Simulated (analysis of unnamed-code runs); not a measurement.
# A hopping polaron: electron on Ni in Ni₂P₂O₇

In Ni₂P₂O₇ (C2/m) one electron was added, which traps itself on a Ni atom with the lattice distorted round it. The picture follows the energy (PBEsol+U, 88 atoms) while all atoms move in a straight line from the structure with the electron on one atom to that with it on another, 4.5 Å away, keeping the lowest state found at each point.

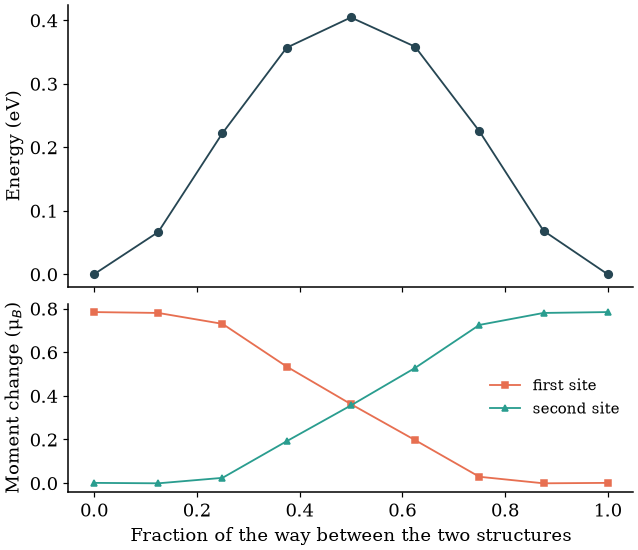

The energy rises to 0.40 eV halfway, and both ends are alike. At the start the electron sits on the first Ni atom, whose moment differs from that in the host by 0.78 μB; at the end it sits on the second. At the top both atoms share it (0.36 and 0.36 μB). The straight line between the structures isn't the lowest path, and only a few of its points were run, so this is a rough figure for the barrier. Both the trapping and the barrier depend on the U that was chosen. Whether Ni₂P₂O₇ takes this structure at room conditions isn't tested here.

Values given without a source come from calculations.

Wall times in the study that this comes from, which may hold more runs than are used here (PBEsol+U, spin-polarised, Ni2P2O7, 88 atoms, k-mesh 1×1×1, cutoff 420 eV), all on 8 threads of Arm Neoverse V1, shared host:

| run | charge | runs | wall time |
| --- | --- | --- | --- |
| relaxation of atoms | 0 | 1 | 97 s |
| relaxation of atoms | -1 | 2 | 9.7 to 11 min each |
| SCF, from a saved state | -1 | 10 | 35 s to 3.8 min each |
| SCF | -1 | 1 | 5.1 min |

Each time is that of one step. Some steps read the files of earlier runs, which need not all be listed here.
